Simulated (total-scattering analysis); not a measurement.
# Cooling Ag₂₈Cu₂₄Au₄₈: from the melt to an amorphous solid

Shown are three simulated samples of Ag₂₈Cu₂₄Au₄₈ that differ in temperature. The method: classical molecular dynamics, EAM universal-3 functions (Foiles, Baskes and Daw, Phys. Rev. B 33, 7983 (1986)). Each curve is an average over some 8 ps. The melt was made from a random start and cooled at 100 K/ps.

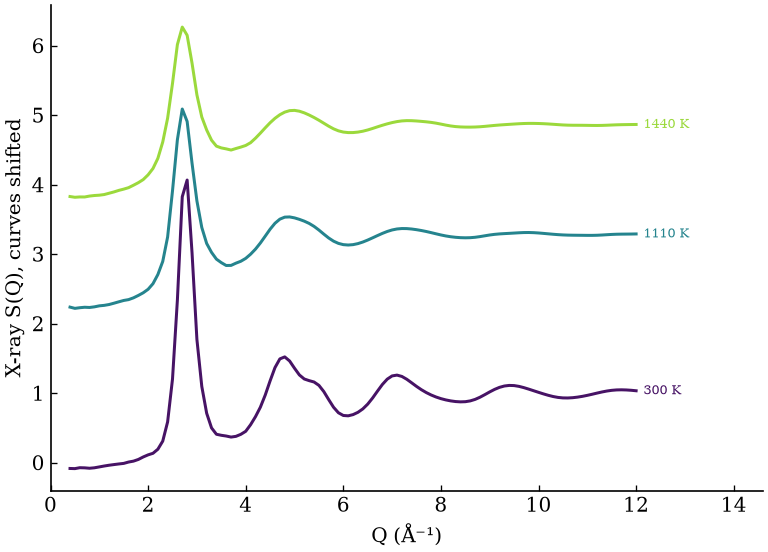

| temperature (K) | density (g/cm³) | highest peak of S(Q) (Å⁻¹) | S there |
| --- | --- | --- | --- |
| 300 | 14.29 | 2.76 | 4.20 |
| 1110 | 13.44 | 2.72 | 2.82 |
| 1440 | 13.01 | 2.72 | 2.41 |

On cooling from 1440 to 300 K the highest peak of S(Q) grows from 2.41 to 4.20: the colder the sample, the sharper its local order. The hottest sample is 8.9 % less dense than the coldest. At 300 K the atoms hardly diffuse any more, yet the curve still looks like a liquid's: broad waves and no sharp lines. That is what marks an amorphous solid. So fast a quench leaves no time for crystals; at ordinary rates they may well form. S(Q) may fall below zero in this (Faber–Ziman) form, because a smooth part from the difference between the atoms, ⟨f²⟩ − ⟨f⟩², is taken off first.

Cost of the run (LAMMPS, dynamics of 32233 steps in all, Cu237Ag281Au482, 1000 atoms): 41 s of wall time on 1 thread of Arm Neoverse V1, shared host.
